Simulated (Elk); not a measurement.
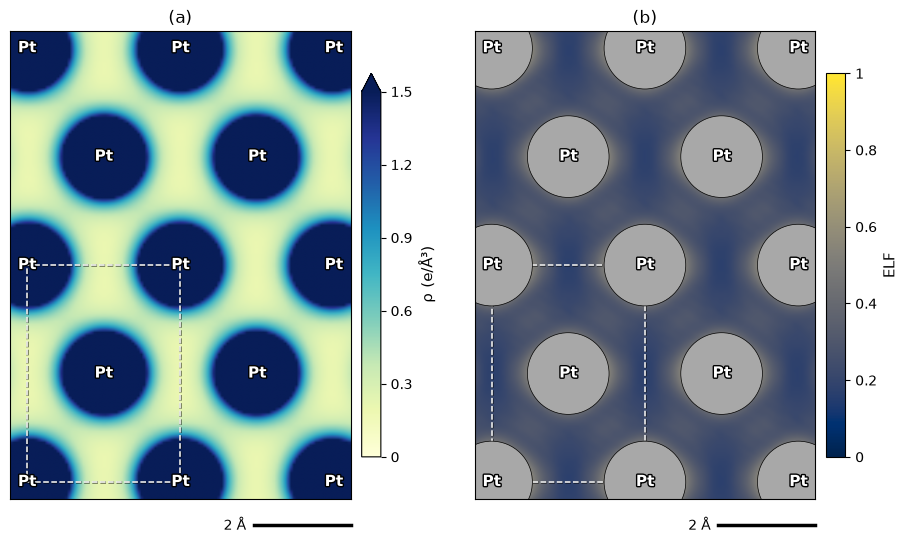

The picture shows: Pt. (a) electron density; (b) electron localisation function on the (101̄) plane of the conventional cell. Grey discs cover the atomic cores in the ELF map.

Space group Im-3m; a structure from a database of computed crystals, not necessarily the ambient phase.

The calculation used Elk, Kohn-Sham DFT of a periodic cell, PBE, APW+lo converged.

Q: What do the fields say about this system?

A:
- The plane passes through Pt nuclei.
- Pt–Pt (2.74 Å): the density is about 0.39 e/Å³ at the midpoint; the ELF is about 0.30 at the midpoint: no shared electron pair shows on this line.
- Between the atoms the lowest density in this plane is 0.2 e/Å³.

Time and hardware: the PBE single point behind this took 19 s of wall time on 4 threads of Arm Neoverse V2. Launch command: `OMP_NUM_THREADS=4 elk`. The host was shared, so the time is rough.
